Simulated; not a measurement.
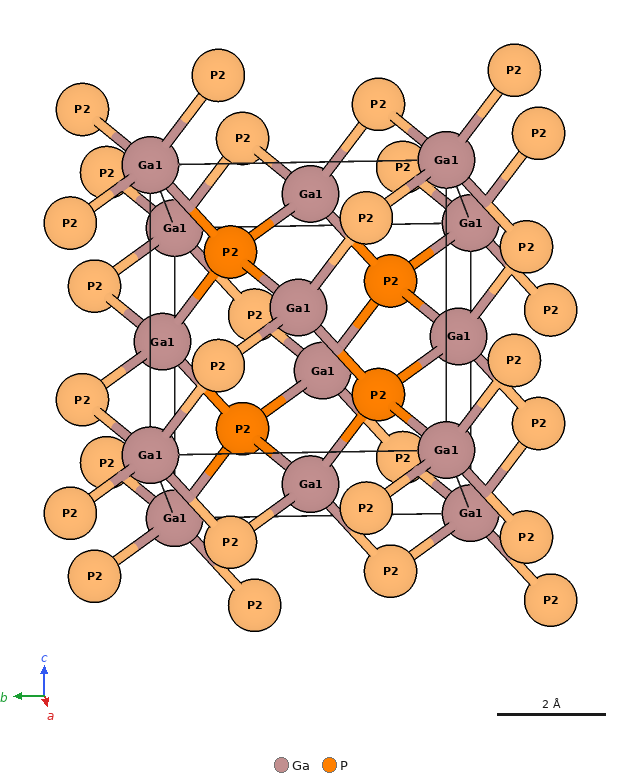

The structure (ball-and-stick view of the cell 4 times as large as that of the calculation, set on its symmetry axes, seen at an oblique angle; neighbours outside the cell are drawn fainter; atoms are numbered from 1 in the order of the input). Near neighbours in the crystal (not all of them lie inside the picture): Ga has 4 P at 2.38 Å; P has 4 Ga at 2.38 Å.

**Single-point calculation, with input and output: GaP**

- system: GaP (F-43m, 2 atoms in the cell)
- method: DFT, PBE, dispersion d3bjatm, plane waves, PAW, no spin polarisation

The structure derives from an entry of the Crystallography Open Database. Figures and captions count atoms from 1; the log counts them from 0 in places.

### Input
```yaml
crystal:
  lattice:
    - [0.0, 2.7530369339, 2.7530369339]
    - [2.7530369339, 0.0, 2.7530369339]
    - [2.7530369339, 2.7530369339, 0.0]
  atoms:
    - { symbol: Ga, position: [0.0, 0.0, 0.0] }
    - { symbol: P, position: [0.75, 0.75, 0.75] }
basis:
  ecutwfc: 420
kpoints:
  mp_grid: { grid: [8, 8, 8], shift: [0.5, 0.5, 0.5] }
hamiltonian:
  xc: pbe
  dispersion: d3bjatm
scf:
  occupations: { method: fixed }
  eigensolver: { kind: davidson }
output:
  forces: true
  eigenvalues: true
  stress: true
```

Machine: 1 thread of Arm Neoverse V2, 24 GiB of memory available, shared host.

Command:
```bash
dft run input.yaml --threads 1 --pin off --max-ram 3072MiB --backend cpu --events-out ev --progress --plain --runs-dir out
```

### The program's output
```
Warning: crystal.symmetry: narrowed to the stabiliser of the k-point mesh — unitary ops 24 → 6; excluded 18 operations that carry a point of the 8×8×8 mesh (shift [0.5, 0.5, 0.5]) off the mesh (the run samples exactly the mesh kpoints.mp_grid names, as under crystal.symmetry.detect: false, and its converged state has the mesh's symmetry, not the crystal's; ε∞, the Born charges and the force constants of a linear response (`dielectric:` by the response, `phonons.method: dfpt`) are averaged over those of the crystal's operations that the state keeps within a tolerance, where `mesh_tensors`, `unaveraged_element` or `gamma_mean_max_change_ev_ang2` stands beside them; a row that `dielectric.field_direction` solves alone is averaged likewise, with nothing beside; a Γ-centred mesh of equal divisions is mapped onto itself by every operation and keeps the whole group, as does a half-shifted one under kpoints.further_shifts: images)
Engine: dft, aarch64-unknown-linux-gnu
Pseudopotentials: kind: paw
Pseudopotential: Ga, paw, valence charge 13, recommended cutoff 420 eV (normal), Ga.paw
Pseudopotential: P, paw, valence charge 5, recommended cutoff 420 eV (normal), P.paw
Functional definition: PBE
  parameter kappa = 0.804
  parameter beta = 0.06672455060314922
  exchange = pbe_x(kappa = kappa, mu = beta*pi^2/3)
  correlation = pbe_c(beta = beta)
davidson cushion auto → on  (no smearing: the cushion is to keep the highest requested band from converging to the state above it; pin scf.eigensolver.cushion to override)
Crystal: 2 atoms, lattice volume = 41.732 Å³
Basis set: ecut = 420 eV, 869 PW (Γ), exchange–correlation on 54×54×54 points (8 copies of the dense FFT grid, shifted against one another)
Bands: 13, of which v1, the nominal top of the filled ones, is band 9 counted from 1 (8 counted from 0)
Symmetry: 6 space group operations
k-points: 60 of 512 (time reversal used)
Non-local potential: Ga, projectors of the file, l = 0: 2, l = 1: 2, l = 2: 3, l = 3: 1
Non-local potential: P, projectors of the file, l = 0: 2, l = 1: 2, l = 2: 2
PAW form: soft (Blöchl's): semilocal exchange-correlation on the pseudo side does not see the compensation charge
PAW one-centre angular grid: Ga, 590 points (default); XC on 64 Gauss nodes
PAW one-centre angular grid: P, 110 points (default); XC on 64 Gauss nodes
Initial density: superposition of atomic densities (neutral atoms: chi_scale 0, normalization atom), corrected by the library's trained network
Initial wavefunctions: pseudopotential atomic-orbital guess
Functional: x = pbe(κ = 0.804, μ = 0.2195149727645171), c = pbe(β = 0.06672455060314922)
SCF iter   1: F=—  HF=-4540.141119 eV  |F-HF|=—  |Δ(HF+E_count)|=         —  Δρ=1.45e-3  dr2=1.41e-3  ethr=1.77e-3  ⟨swp⟩=6.9  Hψ=3592  notcnv=0
preconditioner: auto → none  [insulator: Δε(μ)=1.666 eV  Ē_g=15.381 eV  n_scr=14 (ndim 8)  ℏωp=24.4 eV  f_vac=0.017  ε∞_Penn≈3.5]
iter 2 solved again at ethr=7.15e-7 eV; its pass at ethr=7.84e-6 eV (dr2=1.29e-4 eV) is discarded
SCF iter   2: F=—  HF=-4540.141292 eV  |F-HF|=—  |Δ(HF+E_count)|=   1.73e-4  Δρ=5.10e-4  dr2=1.28e-4  ethr=7.15e-7  ⟨swp⟩=2.0  Hψ=4472  notcnv=0
SCF iter   3: F=—  HF=-4540.141360 eV  |F-HF|=—  |Δ(HF+E_count)|=   6.86e-5  Δρ=1.95e-4  dr2=1.80e-5  ethr=7.13e-7  ⟨swp⟩=3.0  Hψ=2023  notcnv=0
automatic band count: iteration 3 solves 12 bands in place of 13: the levels show a gap, and the empty bands left out lie too high to hold charge; the band table lists the bands solved (type scf.n_extra_bands for more)
SCF iter   4: F=—  HF=-4540.141380 eV  |F-HF|=—  |Δ(HF+E_count)|=   1.99e-5  Δρ=6.07e-5  dr2=1.10e-6  ethr=1.00e-7  ⟨swp⟩=3.8  Hψ=2453  notcnv=0  defer=3
SCF iter   5: F=—  HF=-4540.141383 eV  |F-HF|=—  |Δ(HF+E_count)|=   2.59e-6  Δρ=2.21e-5  dr2=1.46e-7  ethr=6.11e-9  ⟨swp⟩=3.5  Hψ=2458  notcnv=0
SCF iter   6: F=-4540.141383 eV  HF=-4540.141383 eV  |F-HF|=4.07e-9  |Δ(HF+E_count)|=   4.19e-7  Δρ=3.31e-6  dr2=3.66e-9  ethr=8.13e-10  ⟨swp⟩=4.0  Hψ=2237  notcnv=0
SCF 1 converged in 6 iterations: F = -4540.141383 eV  dr2 = 3.66e-9
  Residual-converged pass: ⟨swp⟩=3.0  Hψ=1927  notcnv=0  max |occ|·‖R‖ = 6.4e-6 eV (tolerance 6.7e-6 eV)  dr2=4.33e-9  dr2_onsite=2.08e-9  max |Δocc| = 0.0e0
  greatest PAW one-centre occupation: 0.994 electrons in one spin orbital (limit 2), on the Ga atom at site 0 (counted from 0), in its partial waves of l = 2
```

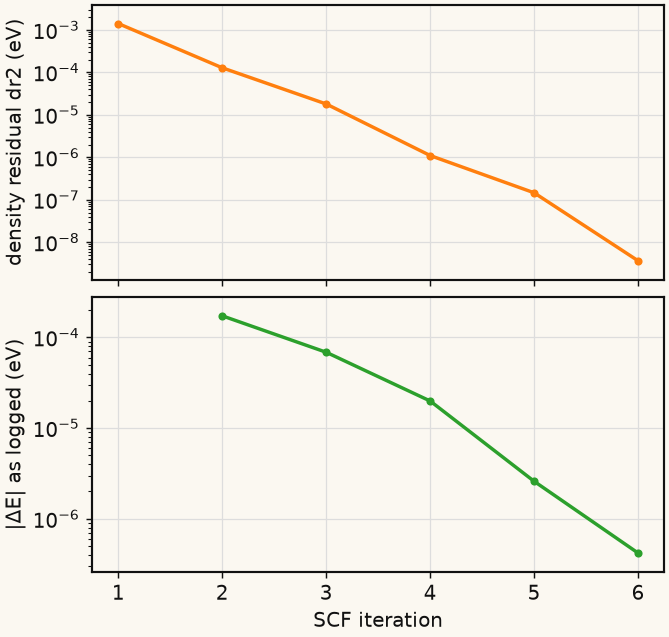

Convergence of the self-consistent field: density residual dr2 and size of the energy change against the SCF iteration. The residual falls at every step.

```
SCF converged after 6 iterations
Free energy (F): -4540.141383 eV
Harris-Foulkes:  -4540.141383 eV  (|F-HF|=4.07e-9)
Internal energy: -4540.141383 eV  (E = F + TS)
E sigma→0 (E₀):  -4540.141383 eV
Fermi energy:    6.645070 eV
--- Per-component energies (eV) ---
  E_band       = -63.778073
  E_kinetic    = 185.362557
  E_local      = -2220.771358  (includes V_loc(G=0)·N_el)
  E_nonlocal   = 458.817730
  E_hartree    = 1025.272762
  E_xc         = -130.305286
  E_vxc        = -118.401463  (∫ρ·V_xc dr)
  E_paw        = -2558.540035  (= ΣΔE_a)
  E_vpaw       = -419.334591  (= ΣTr[D̂ρ^β])
  E_aug_tail   = -0.000085  (compensation charges beyond the density's cutoff)
  E_ewald      = -1299.396165
  E_disp       = -0.581504  (pairwise vdW)
  E_smearing   = -0.000000  (= −TS)
  E_closure    = 0.000000  (closes the sum)
  Σ components = -4540.141383   (vs F -4540.141383, Δ=0.00e0)
--- Forces (eV/Å), atoms counted from 1 ---
  atom   1  Ga     0.00054701     0.00054701     0.00054701
  atom   2  P     -0.00054861    -0.00054861    -0.00054861
  max |Σ_I F_I| component: 1.60e-6 eV/Å
--- Stress (GPa, compression-positive) ---
       -2.325386      -0.012642      -0.012642
       -0.012642      -2.325386      -0.012642
       -0.012642      -0.012642      -2.325386
  P = ⅓ Tr σ = -2.3254 GPa (-23.254 kbar)
--- Band table (eV; the first three rows and the last of 60) ---
  k-point 0: bands = ["-7.7793", "-7.7747", "-7.7747", "-7.6853", "-7.6853", "-5.5124", "6.1244", "6.6451", "6.6451", "8.6642", "10.6804", "10.6931"]
  k-point 1: bands = ["-7.7947", "-7.7702", "-7.7678", "-7.6867", "-7.6839", "-5.2558", "4.6201", "6.0113", "6.5328", "9.2449", "10.8988", "10.9157"]
  k-point 2: bands = ["-7.8209", "-7.7609", "-7.7591", "-7.6859", "-7.6819", "-4.6577", "2.5484", "5.5277", "6.1272", "8.9928", "11.3823", "11.5674"]
  k-point 59: bands = ["-7.8505", "-7.7509", "-7.7477", "-7.6823", "-7.6794", "-3.4725", "0.3546", "4.5520", "5.4325", "9.2065", "11.2535", "11.9559"]
```

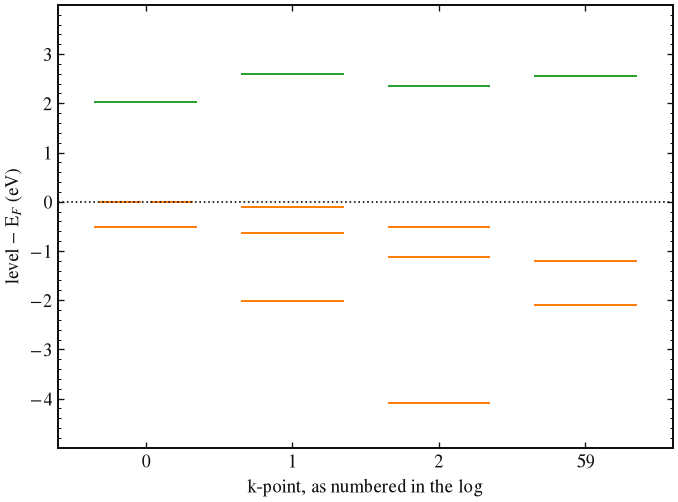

Kohn–Sham levels near the Fermi level (dotted) at the few k-points that the log prints; levels within 0.02 eV of each other stand side by side. Among these points the highest filled and lowest empty levels are 2.02 eV apart; the gap on the full mesh, 1.67 eV, has an edge at a point that isn't printed.

### Key numbers

| quantity | value |
| --- | --- |
| outcome | converged |
| space group (tolerance 0.01 Å) | F-43m (216) |
| electrons treated | 18 |
| free energy | −4540.1414 eV |
| Fermi energy | 6.645 eV |
| gap on the k-point mesh | 1.67 eV |
| pressure | −2.33 GPa |
| largest force (length of the vector) | 0.001 eV/Å |
| wall time | 4.1 s |
| peak memory | 0.31 GiB |

Settings chosen away from the usual ones: kpoints.mp_grid.shift set to [0.5, 0.5, 0.5]; scf.eigensolver.kind set to davidson; hamiltonian.dispersion set to d3bjatm. Warnings of the run: the k-point mesh lowers the symmetry that the run can use.
